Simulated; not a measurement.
**Geometry relaxation of CaLa**

CaLa (2 atoms in the cell), computed with DFT PBEsol, scalar-relativistic, plane waves, PAW, no spin polarisation.

The structure derives from a Materials Project entry.

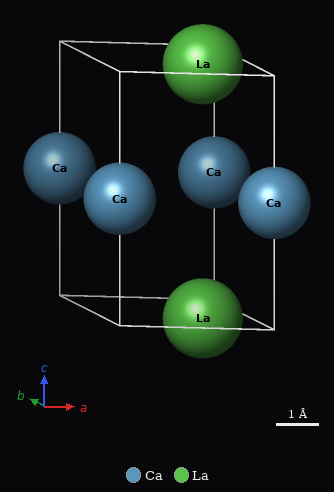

Figure 1. The input geometry (spheres-only view of the cell of the calculation, seen slightly off an axis).

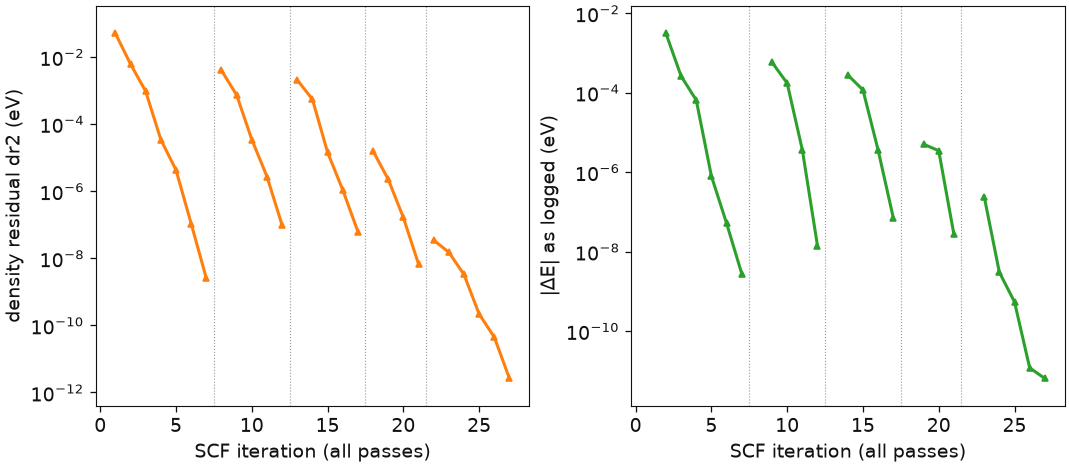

Figure 2. Convergence of the self-consistent field: density residual dr2 and size of the energy change against the SCF iteration. The dotted lines part the SCF passes of the relaxation: geometry steps, rejected trials and re-solves on a re-selected basis. The 5 passes take 4 to 7 iterations each, 27 in all.

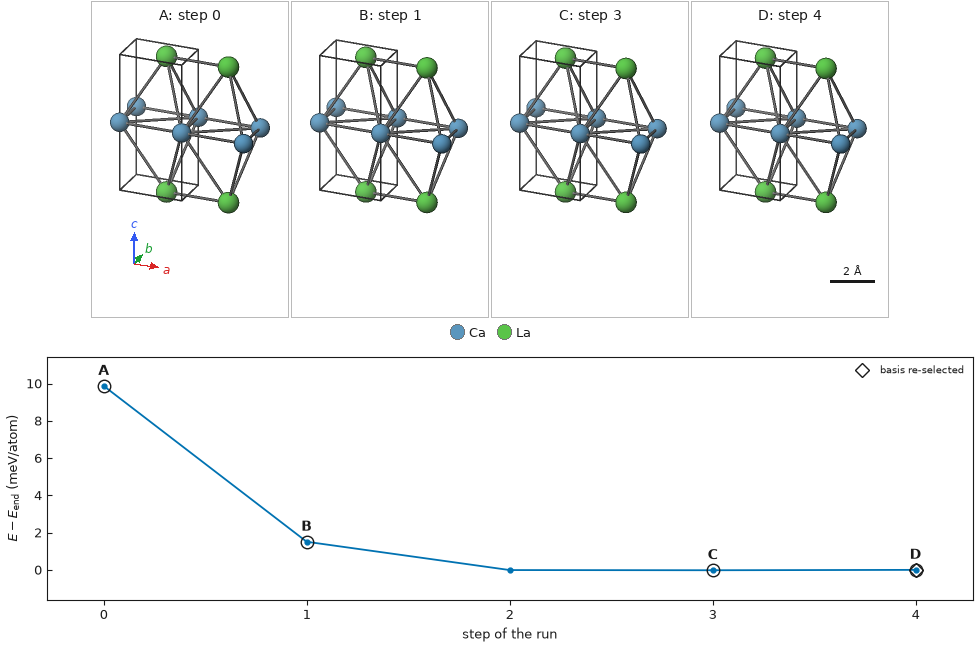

Figure 3. Frames of the relaxation (ball-and-stick view of the cell of the calculation, repeated 2 × 1 × 1, seen slightly off an axis) above the curves, on which the letters mark them (the first geometry is step 0 here and step 1 in the log).

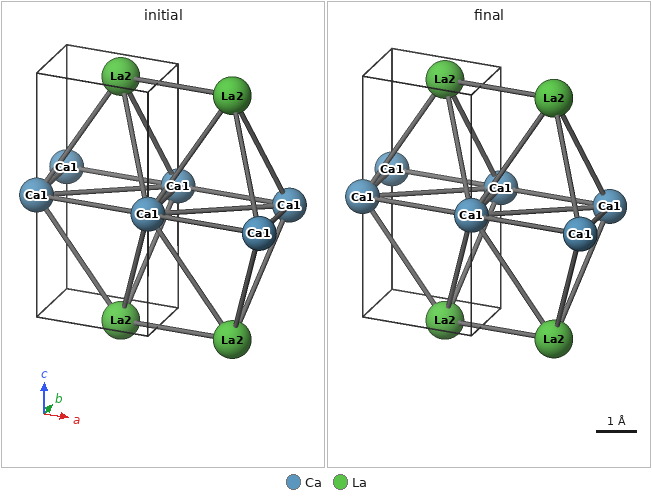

Figure 4. Before (left) and after (right) the relaxation, at one scale (ball-and-stick view of the cell of the calculation, repeated 2 × 1 × 1, seen slightly off an axis). The energy falls by 9.9 meV per atom in 3 geometry steps. All forces vanish by symmetry, so only the cell relaxes. The pressure goes from −1.31 to 0.00 GPa. No atom moves by more than 0.005 Å relative to the cell. The volume changes by −5.7 %, with a = b 3.777 → 3.692 Å (−2.3 %), c 6.300 → 6.220 Å (−1.3 %). Among the contacts that change: La2–La2 3.777 → 3.692 Å, Ca1–Ca1 3.777 → 3.692 Å, Ca1–La2 3.831 → 3.770 Å. The space group stays P-6m2 (No. 187). A last SCF at the same geometry on a re-selected plane-wave basis shifts the energy by +0.0 meV per atom. (Atoms are counted from 1 in the order of the input.)

The input that produced these results follows, with the program's output.

## The input
```yaml
crystal:
  lattice:
    - [3.7769597323, 0.0, 0.0]
    - [-1.8884798662, 3.2709430773, 0.0]
    - [0.0, 0.0, 6.299964]
  atoms:
    - { symbol: Ca, position: [0.0, 0.0, 0.5] }
    - { symbol: La, position: [0.6666666667, 0.3333333333, 0.0] }
basis:
  ecutwfc: 420
  ecutrho_ratio: 4
kpoints:
  mp_grid: { grid: [10, 10, 6] }
hamiltonian:
  xc: pbesol
scf:
  occupations: { method: gaussian, width: 0.05 }
output:
  forces: true
  stress: true
  eigenvalues: true
relax:
  f_tol: 0.01
  max_steps: 60
  cell: { stress_tol: 0.04 }
```

Launch command:
```bash
dft run input.yaml --threads 8 --pin off --max-ram 15360MiB --backend cpu --events-out ev --progress --plain --runs-dir out
```

## What the program printed
```
Engine: dft, x86_64-unknown-linux-gnu
Pseudopotentials: kind: paw
Pseudopotential: Ca, paw, valence charge 10, recommended cutoff 420 eV (normal), Ca.paw
Pseudopotential: La, paw, valence charge 11, recommended cutoff 420 eV (normal), La.paw
Functional definition: PBEsol
  exchange = pbesol_x
  correlation = pbesol_c
Crystal: 2 atoms, lattice volume = 77.831 Å³
Basis set: ecut = 420 eV, 1521 PW (Γ), exchange–correlation on 54×54×90 points (8 copies of the dense FFT grid, shifted against one another)
Bands: 15, of which v1, the nominal top of the filled ones, is band 11 counted from 1 (10 counted from 0)
Symmetry: 12 space group operations
Space group: P-6m2 (ITA 187), of the structure as read, at distance tolerance 4.3e-5 Å
k-points: 56 of 600 (time reversal used)
Non-local potential: Ca, projectors of the file, l = 0: 3, l = 1: 2, l = 2: 2
Non-local potential: La, projectors of the file, l = 0: 3, l = 1: 2, l = 2: 2, l = 3: 3
PAW form: soft (Blöchl's): semilocal exchange-correlation on the pseudo side does not see the compensation charge
PAW frozen core: Ca, regenerated for the run's functional, and the local potential with it (the file was generated under x = pbe(κ = 0.804, μ = 0.2195149727645171), c = pbe(β = 0.06672455060314922))
PAW frozen core: La, regenerated for the run's functional, and the local potential with it (the file was generated under x = pbe(κ = 0.804, μ = 0.2195149727645171), c = pbe(β = 0.06672455060314922))
PAW one-centre angular grid: Ca, 110 points (default); XC on 64 Gauss nodes
PAW one-centre angular grid: La, 590 points (default); XC on 64 Gauss nodes
Initial density: superposition of atomic densities (neutral atoms: chi_scale 0, normalization atom), corrected by the library's trained network
Initial wavefunctions: pseudopotential atomic-orbital guess
Functional: x = pbesol(κ = 0.804, μ = 0.12345679012345678), c = pbesol(β = 0.046)
SCF iter   1: F=—  HF=-7954.833432 eV  |F-HF|=—  |Δ(HF+E_count)|=         —  Δρ=3.76e-3  dr2=5.01e-2  ethr=1.77e-3  ⟨swp⟩=5.7  Hψ=4716  notcnv=0
preconditioner: auto → Kerker (q_TF=auto, 2.193 Å⁻¹)  [metal: Δε(μ)=0.029 eV  Ē_g=2.052 eV  σ=0.050 eV  W_gap=0.31  n_scr=22 (ndim 8)  ℏωp=9.4 eV  f_vac=0.000  D(μ)=2.85/eV (n_scr^D=22)]
SCF iter   2: F=—  HF=-7954.830330 eV  |F-HF|=—  |Δ(HF+E_count)|=   3.10e-3  Δρ=1.84e-3  dr2=6.08e-3  ethr=2.38e-4  ⟨swp⟩=2.4  Hψ=1520  notcnv=0  defer=11
SCF iter   3: F=—  HF=-7954.830070 eV  |F-HF|=—  |Δ(HF+E_count)|=   2.61e-4  Δρ=7.73e-4  dr2=9.38e-4  ethr=2.89e-5  ⟨swp⟩=2.2  Hψ=1457  notcnv=0  defer=11
SCF iter   4: F=—  HF=-7954.830005 eV  |F-HF|=—  |Δ(HF+E_count)|=   6.49e-5  Δρ=1.61e-4  dr2=3.40e-5  ethr=4.47e-6  ⟨swp⟩=1.9  Hψ=1064  notcnv=0  defer=11
SCF iter   5: F=—  HF=-7954.830004 eV  |F-HF|=—  |Δ(HF+E_count)|=   7.91e-7  Δρ=5.17e-5  dr2=4.25e-6  ethr=1.62e-7  ⟨swp⟩=2.1  Hψ=1249  notcnv=0  defer=10
SCF iter   6: F=—  HF=-7954.830004 eV  |F-HF|=—  |Δ(HF+E_count)|=   5.15e-8  Δρ=9.26e-6  dr2=1.07e-7  ethr=2.02e-8  ⟨swp⟩=1.5  Hψ=926  notcnv=0  defer=10
SCF iter   7: F=-7954.830004 eV  HF=-7954.830004 eV  |F-HF|=3.64e-11  |Δ(HF+E_count)|=   2.79e-9  Δρ=1.94e-6  dr2=2.53e-9  ethr=4.76e-10  ⟨swp⟩=6.3  Hψ=4364  notcnv=0
SCF 1 converged in 7 iterations: F = -7954.830004 eV  dr2 = 2.53e-9
  greatest PAW one-centre occupation: 0.996 electrons in one spin orbital (limit 2), on the Ca atom at site 0 (counted from 0), in its partial waves of l = 0
relax step   1: F+E_penalty+E_count = -7954.83000401 eV  Δ(F+E_penalty+E_count) = +0.000e0 eV  max|allowed force component| = 1.388e-17 eV/Å  Δτ_max = 0.0000 Å  P = -1.315 GPa  Ω = 77.831 Å³  (7 SCF iters, dr2 threshold 1.00e-7 eV, accepted)
Crystal: 2 atoms, lattice volume = 75.105 Å³
Basis set: ecut = 420 eV, 1473 PW (Γ), exchange–correlation on 54×54×90 points (8 copies of the dense FFT grid, shifted against one another)
Initial density: handed on by an earlier stage of this run
Initial wavefunctions: those handed on with the density
iter 1 solved again at ethr=1.90e-5 eV; its pass at ethr=3.10e-3 eV (dr2=3.98e-3 eV) is discarded
SCF iter   1: F=—  HF=-7954.847479 eV  |F-HF|=—  |Δ(HF+E_count)|=         —  Δρ=1.20e-3  dr2=3.95e-3  ethr=1.90e-5  ⟨swp⟩=1.5  Hψ=7280  notcnv=0
preconditioner: auto → Resta (q_TF=auto, 2.206 Å⁻¹)  ε∞=21.2  [insulator: Δε(μ)=0.088 eV  Ē_g=2.132 eV  σ=0.050 eV  W_gap=0.57  n_scr=22 (ndim 8)  ℏωp=9.6 eV  f_vac=0.000  D(μ)=3.04/eV (n_scr^D=22)  ε∞_Penn≈21.2]
SCF iter   2: F=—  HF=-7954.846899 eV  |F-HF|=—  |Δ(HF+E_count)|=   5.80e-4  Δρ=6.20e-4  dr2=7.34e-4  ethr=1.88e-5  ⟨swp⟩=1.2  Hψ=863  notcnv=0
SCF iter   3: F=—  HF=-7954.846727 eV  |F-HF|=—  |Δ(HF+E_count)|=   1.73e-4  Δρ=1.31e-4  dr2=3.45e-5  ethr=3.50e-6  ⟨swp⟩=2.5  Hψ=1510  notcnv=0
SCF iter   4: F=—  HF=-7954.846723 eV  |F-HF|=—  |Δ(HF+E_count)|=   3.63e-6  Δρ=5.36e-5  dr2=2.73e-6  ethr=1.64e-7  ⟨swp⟩=1.8  Hψ=993  notcnv=0
SCF iter   5: F=-7954.846723 eV  HF=-7954.846723 eV  |F-HF|=3.76e-9  |Δ(HF+E_count)|=   1.39e-8  Δρ=9.11e-6  dr2=9.69e-8  ethr=9.52e-10  ⟨swp⟩=5.9  Hψ=4577  notcnv=0
SCF 2 converged in 5 iterations: F = -7954.846723 eV  dr2 = 9.69e-8
relax step   2: F+E_penalty+E_count = -7954.84672321 eV  Δ(F+E_penalty+E_count) = -1.672e-2 eV  max|allowed force component| = 8.095e-18 eV/Å  Δτ_max = 0.0000 Å  P = -0.544 GPa  Ω = 75.105 Å³  energy of the carried Pulay correction = +2.709e-5 eV  (5 SCF iters, dr2 threshold 2.00e-7 eV, accepted)
Crystal: 2 atoms, lattice volume = 73.290 Å³
Basis set: ecut = 420 eV, 1425 PW (Γ), exchange–correlation on 54×54×90 points (8 copies of the dense FFT grid, shifted against one another)
iter 1 solved again at ethr=1.00e-5 eV; its pass at ethr=3.10e-3 eV (dr2=2.10e-3 eV) is discarded
SCF iter   1: F=—  HF=-7954.850159 eV  |F-HF|=—  |Δ(HF+E_count)|=         —  Δρ=8.76e-4  dr2=2.05e-3  ethr=1.00e-5  ⟨swp⟩=2.0  Hψ=7359  notcnv=0
preconditioner: auto → Kerker (q_TF=auto, 2.215 Å⁻¹)  [metal: Δε(μ)=0.018 eV  Ē_g=2.155 eV  σ=0.050 eV  W_gap=0.19  n_scr=22 (ndim 8)  ℏωp=9.7 eV  f_vac=0.000  D(μ)=2.90/eV (n_scr^D=22)]
SCF iter   2: F=—  HF=-7954.849880 eV  |F-HF|=—  |Δ(HF+E_count)|=   2.79e-4  Δρ=4.81e-4  dr2=5.48e-4  ethr=9.78e-6  ⟨swp⟩=1.0  Hψ=840  notcnv=0
SCF iter   3: F=—  HF=-7954.849763 eV  |F-HF|=—  |Δ(HF+E_count)|=   1.17e-4  Δρ=8.82e-5  dr2=1.44e-5  ethr=2.61e-6  ⟨swp⟩=2.4  Hψ=1245  notcnv=0
SCF iter   4: F=—  HF=-7954.849759 eV  |F-HF|=—  |Δ(HF+E_count)|=   3.59e-6  Δρ=3.36e-5  dr2=1.09e-6  ethr=6.84e-8  ⟨swp⟩=1.8  Hψ=1035  notcnv=0
SCF iter   5: F=-7954.849759 eV  HF=-7954.849759 eV  |F-HF|=7.76e-9  |Δ(HF+E_count)|=   7.12e-8  Δρ=7.21e-6  dr2=6.27e-8  ethr=9.52e-10  ⟨swp⟩=6.8  Hψ=4397  notcnv=0
SCF 3 converged in 5 iterations: F = -7954.849759 eV  dr2 = 6.27e-8
relax step   3: F+E_penalty+E_count = -7954.84975918 eV  Δ(F+E_penalty+E_count) = -3.036e-3 eV  max|allowed force component| = 2.313e-18 eV/Å  Δτ_max = 0.0000 Å  P = +0.042 GPa  Ω = 73.290 Å³  energy of the carried Pulay correction = +4.567e-5 eV  (5 SCF iters, dr2 threshold 2.00e-7 eV, accepted)
Crystal: 2 atoms, lattice volume = 73.417 Å³
Basis set: ecut = 420 eV, 1449 PW (Γ), exchange–correlation on 54×54×90 points (8 copies of the dense FFT grid, shifted against one another)
iter 1 solved again at ethr=7.56e-8 eV; its pass at ethr=3.10e-3 eV (dr2=1.59e-5 eV) is discarded
SCF iter   1: F=—  HF=-7954.849786 eV  |F-HF|=—  |Δ(HF+E_count)|=         —  Δρ=7.22e-5  dr2=1.57e-5  ethr=7.56e-8  ⟨swp⟩=2.3  Hψ=7054  notcnv=0
preconditioner: auto → Resta (q_TF=auto, 2.215 Å⁻¹)  ε∞=21.3  [insulator: Δε(μ)=0.074 eV  Ē_g=2.151 eV  σ=0.050 eV  W_gap=0.50  n_scr=22 (ndim 8)  ℏωp=9.7 eV  f_vac=0.000  D(μ)=3.03/eV (n_scr^D=22)  ε∞_Penn≈21.3]
SCF iter   2: F=—  HF=-7954.849781 eV  |F-HF|=—  |Δ(HF+E_count)|=   5.05e-6  Δρ=3.48e-5  dr2=2.26e-6  ethr=7.49e-8  ⟨swp⟩=1.4  Hψ=918  notcnv=0
preconditioner: auto → Kerker (q_TF=auto, 2.215 Å⁻¹)  [metal: Δε(μ)=0.074 eV  Ē_g=2.151 eV  σ=0.050 eV  W_gap=0.50  n_scr=22 (ndim 8)  ℏωp=9.7 eV  f_vac=0.000  D(μ)=3.02/eV (n_scr^D=22)]
SCF iter   3: F=—  HF=-7954.849778 eV  |F-HF|=—  |Δ(HF+E_count)|=   3.45e-6  Δρ=9.37e-6  dr2=1.64e-7  ethr=1.07e-8  ⟨swp⟩=2.0  Hψ=1155  notcnv=0
SCF iter   4: F=-7954.849778 eV  HF=-7954.849778 eV  |F-HF|=4.60e-10  |Δ(HF+E_count)|=   2.73e-8  Δρ=2.92e-6  dr2=6.78e-9  ethr=3.54e-11  ⟨swp⟩=4.4  Hψ=3836  notcnv=0
SCF 4 converged in 4 iterations: F = -7954.849778 eV  dr2 = 6.78e-9
relax step   4: F+E_penalty+E_count = -7954.84977793 eV  Δ(F+E_penalty+E_count) = -1.875e-5 eV  max|allowed force component| = 9.252e-18 eV/Å  Δτ_max = 0.0000 Å  P = -0.002 GPa  Ω = 73.417 Å³  energy of the carried Pulay correction = +4.437e-5 eV  (4 SCF iters, dr2 threshold 7.44e-9 eV, accepted)
Basis set: ecut = 420 eV, 1449 PW (Γ), exchange–correlation on 50×50×90 points (8 copies of the dense FFT grid, shifted against one another)
Initial wavefunctions: pseudopotential atomic-orbital guess (no wavefunctions were taken with the density)
iter 1 solved again at ethr=8.91e-6 eV; its pass at ethr=3.10e-3 eV (dr2=1.87e-3 eV) is discarded
SCF iter   1: F=—  HF=-7954.849738 eV  |F-HF|=—  |Δ(HF+E_count)|=         —  Δρ=1.52e-5  dr2=3.46e-8  ethr=8.91e-6  ⟨swp⟩=2.1  Hψ=6635  notcnv=0
eigensolver tolerance schedule: the retry pair's looser diagonalisation over-reported the residual by 54118.26 of it (diagonalisation noise at an unbounded share of the residual, at the tolerance the schedule requests for it); recorded, not acted on — ethr = c·dr2/N_el stays at c = 1.0e-1
SCF iter   2: F=—  HF=-7954.849739 eV  |F-HF|=—  |Δ(HF+E_count)|=   2.41e-7  Δρ=7.81e-6  dr2=1.51e-8  ethr=1.65e-10  ⟨swp⟩=3.3  Hψ=2018  notcnv=0
SCF iter   3: F=—  HF=-7954.849739 eV  |F-HF|=—  |Δ(HF+E_count)|=   3.01e-9  Δρ=3.16e-6  dr2=3.29e-9  ethr=7.18e-11  ⟨swp⟩=1.1  Hψ=844  notcnv=0
SCF iter   4: F=—  HF=-7954.849739 eV  |F-HF|=—  |Δ(HF+E_count)|=  5.39e-10  Δρ=3.68e-7  dr2=2.18e-10  ethr=1.57e-11  ⟨swp⟩=2.0  Hψ=1320  notcnv=0
SCF iter   5: F=—  HF=-7954.849739 eV  |F-HF|=—  |Δ(HF+E_count)|=  1.18e-11  Δρ=1.33e-7  dr2=4.47e-11  ethr=1.04e-12  ⟨swp⟩=1.1  Hψ=855  notcnv=0
SCF iter   6: F=-7954.849739 eV  HF=-7954.849739 eV  |F-HF|=9.09e-13  |Δ(HF+E_count)|=  6.37e-12  Δρ=3.26e-8  dr2=2.62e-12  ethr=1.00e-12  ⟨swp⟩=6.0  Hψ=3715  notcnv=0
SCF 5 converged in 6 iterations: F = -7954.849739 eV  dr2 = 2.62e-12
relax step   5: F+E_penalty+E_count = -7954.84973870 eV  Δ(F+E_penalty+E_count) = +3.922e-5 eV  max|allowed force component| = 1.388e-17 eV/Å  Δτ_max = 0.0000 Å  P = -0.002 GPa  Ω = 73.417 Å³  stress off target by 4.82e-3 GPa  SCF on the basis re-selected at this cell (its energy is not comparable with the rows above)  (6 SCF iters)
basis re-selected at this cell: Δ(F+E_penalty+E_count) = +3.922e-5 eV, ΔP = -0.000 GPa vs the last step (what re-selecting the basis moved, of the pressure what is left beyond the Pulay correction that the steps carried, after the strain that the cell walked since its last selection, with what the two solves' SCF thresholds leave and, on support functions, any second-order correction that the steps lacked; it is no measure of the basis error at this ecutwfc). The dense FFT grid was sized anew with the basis: this SCF ran on 25×25×45 points, the steps before it on 27×27×45, so part of this shift can come from that change (see relax.cell in the input reference). This SCF's stress stands 4.82e-3 GPa from its target on what of the cell is left free (relax.cell.stress_tol is 4.00e-2 GPa) and its largest allowed force component is 1.39e-17 eV/Å (relax.f_tol is 1.00e-2 eV/Å): within both
SCF converged after 6 iterations
Free energy (F): -7954.849739 eV
Harris-Foulkes:  -7954.849739 eV  (|F-HF|=9.09e-13)
Internal energy: -7954.845963 eV  (E = F + TS)
E sigma→0 (E₀):  -7954.847851 eV
Entropy (-TS):   -0.003775 eV (-1.888 meV/atom)
Fermi energy:    8.458089 eV
--- Per-component energies (eV) ---
  E_band       = -209.221746
  E_kinetic    = 469.740057
  E_local      = -1139.926342  (includes V_loc(G=0)·N_el)
  E_nonlocal   = 160.708996
  E_hartree    = 372.518939
  E_xc         = -272.965442
  E_vxc        = -315.947652  (∫ρ·V_xc dr)
  E_paw        = -6164.636363  (= ΣΔE_a)
  E_vpaw       = -128.834675  (= ΣTr[D̂ρ^β])
  E_aug_tail   = -0.000006  (compensation charges beyond the density's cutoff)
  E_ewald      = -1380.574105
  E_core_change = 0.288304  (= ΣΔE_core)
  E_smearing   = -0.003775  (= −TS)
  E_closure    = 0.000000  (closes the sum)
  Σ components = -7954.849739   (vs F -7954.849739, Δ=0.00e0)
--- Forces (eV/Å), atoms counted from 1 ---
  atom   1  Ca     0.00000000     0.00000000     0.00000000
  atom   2  La     0.00000000     0.00000000     0.00000000
  max |Σ_I F_I| component: 2.78e-17 eV/Å
--- Stress (GPa, compression-positive) ---
       -0.000444      -0.000000       0.000000
       -0.000000      -0.000444       0.000000
        0.000000       0.000000      -0.004819
  P = ⅓ Tr σ = -0.0019 GPa (-0.019 kbar)
--- Band table (eV; the first three rows and the last of 56) ---
  k-point 0: bands = ["-32.8331", "-24.4385", "-13.9372", "-13.8377", "-13.8377", "-8.1627", "-7.4656", "-7.4656", "4.6199", "6.9825", "9.3449", "9.6390", "10.1237", "10.1237", "10.1798"]
  k-point 1: bands = ["-32.8330", "-24.4387", "-13.9350", "-13.8377", "-13.8377", "-8.1703", "-7.4657", "-7.4657", "4.7861", "6.8981", "9.1451", "9.6398", "9.9304", "10.1180", "10.1180"]
  k-point 2: bands = ["-32.8330", "-24.4389", "-13.9306", "-13.8376", "-13.8376", "-8.1854", "-7.4658", "-7.4658", "5.2489", "6.5584", "8.7729", "9.6242", "9.7297", "10.0990", "10.0990"]
  k-point 55: bands = ["-32.8103", "-24.2701", "-13.9944", "-13.9558", "-13.8988", "-8.4061", "-8.1863", "-7.9478", "7.5662", "8.2449", "8.7239", "9.0246", "9.1887", "9.5158", "9.8254"]
--- Relaxed structure (4 steps of the walk, 4 accepted, 1 SCFs on fresh bases) ---
  F+E_penalty+E_count = -7954.84973870 eV   max|allowed force component| = 1.388e-17 eV/Å   (the final SCF, on the basis selected at the relaxed cell)
  cell:  # Å, volume = 73.4170 Å³
    - [3.691847043665392, 2.821699817615924e-11, 0.0]
    - [-1.8459235218571326, 3.1972333266865984, 0.0]
    - [0.0, 0.0, 6.219832230171175]
  atoms:
    - { symbol: Ca, position: [-2.7755575615628914e-17, 1.687892159383093e-33, 0.5] }
    - { symbol: La, position: [0.6666666666666666, 0.3333333333333333, 0.0] }
```

## Trajectory as extended XYZ (Å, eV, eV/Å), 5 frames, from step=1 to step=5
```
2
Lattice="3.7770 0.0000 0.0000 -1.8885 3.2709 0.0000 0.0000 0.0000 6.3000" Properties=species:S:1:pos:R:3:forces:R:3 step=1 energy=-7954.83000 pressure_GPa=-1.31
Ca    0.0000    0.0000    3.1500    0.0000   0.0000   0.0000
La    1.8885    1.0903    0.0000    0.0000   0.0000   0.0000
2
Lattice="3.7245 0.0000 0.0000 -1.8622 3.2255 0.0000 0.0000 0.0000 6.2519" Properties=species:S:1:pos:R:3:forces:R:3 step=2 energy=-7954.84672 pressure_GPa=-0.54
Ca    0.0000    0.0000    3.1259    0.0000   0.0000   0.0000
La    1.8622    1.0752    0.0000    0.0000   0.0000   0.0000
2
Lattice="3.6889 0.0000 0.0000 -1.8445 3.1947 0.0000 0.0000 0.0000 6.2190" Properties=species:S:1:pos:R:3:forces:R:3 step=3 energy=-7954.84976 pressure_GPa=0.04
Ca    0.0000    0.0000    3.1095    0.0000   0.0000   0.0000
La    1.8445    1.0649    0.0000    0.0000   0.0000   0.0000
2
Lattice="3.6918 0.0000 0.0000 -1.8459 3.1972 0.0000 0.0000 0.0000 6.2198" Properties=species:S:1:pos:R:3:forces:R:3 step=4 energy=-7954.84978 pressure_GPa=-0.00
Ca    0.0000    0.0000    3.1099    0.0000   0.0000   0.0000
La    1.8459    1.0657    0.0000    0.0000   0.0000   0.0000
2
Lattice="3.6918 0.0000 0.0000 -1.8459 3.1972 0.0000 0.0000 0.0000 6.2198" Properties=species:S:1:pos:R:3:forces:R:3 step=5 energy=-7954.84974 pressure_GPa=-0.00
Ca    0.0000    0.0000    3.1099    0.0000   0.0000   0.0000
La    1.8459    1.0657    0.0000    0.0000   0.0000   0.0000
```

## Summary

| quantity | value |
| --- | --- |
| outcome | converged |
| space group (tolerance 0.01 Å) | P-6m2 (187) |
| electrons treated | 21 |
| free energy | −7954.8497 eV |
| Fermi energy | 8.458 eV |
| gap on the k-point mesh | none (metallic) |
| pressure | 0.00 GPa |
| final volume | 73.42 Å³ |
| largest force (length of the vector) at the end | under 0.001 eV/Å |
| final cell | a = 3.692 Å, b = 3.692 Å, c = 6.220 Å, α = 90.00°, β = 90.00°, γ = 120.00° |
| hardware | 8 threads of Intel Xeon @ 2.50GHz (Skylake/Cascade Lake), 189 GiB of memory available, shared host |
| wall time | 26 s (CPU time 82 s) |
| peak memory | 0.56 GiB |
